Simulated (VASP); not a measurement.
# Electron bands of Mg₂Ge, by element

Mg₂Ge, cubic, space group Fm3̄m (No. 225), with a = 6.369 Å. A TB-mBJ calculation by VASP (a plane-wave cutoff of 360 eV and 6 × 6 × 6 k-points). The size of the dots shows how much of each state lies on each element, as shares of the weight projected on atoms.

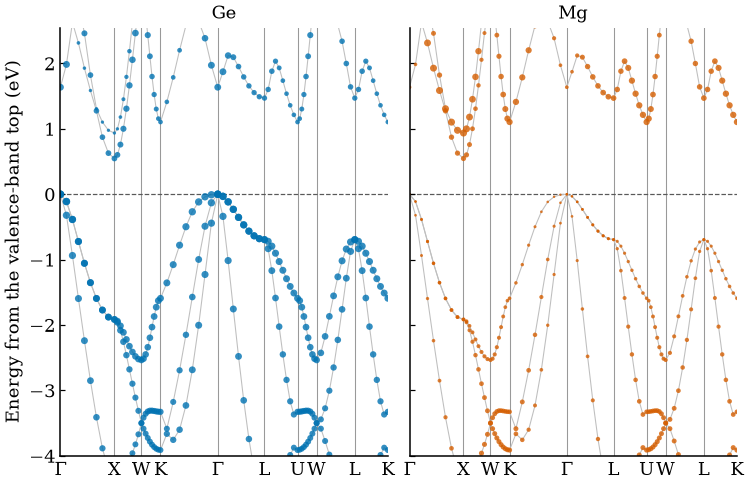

At the valence-band top, at Γ, 91 % of the weight lies on Ge and 9 % on Mg. At the conduction-band bottom, at X, 55 % of the weight lies on Ge and 45 % on Mg. On the lines shown, the highest filled state is at Γ, the lowest empty one at X. That makes an indirect gap of 0.55 eV. Vertical transitions start at 1.63 eV, at Γ. Spin–orbit coupling isn't included.

Run time: 22 s on 4 MPI ranks of Intel Xeon Platinum 8559C (Emerald Rapids), shared host (VASP, SCF and bands, TB-mBJ, Mg2Ge, 3 atoms, k-mesh 6×6×6, cutoff 360 eV).
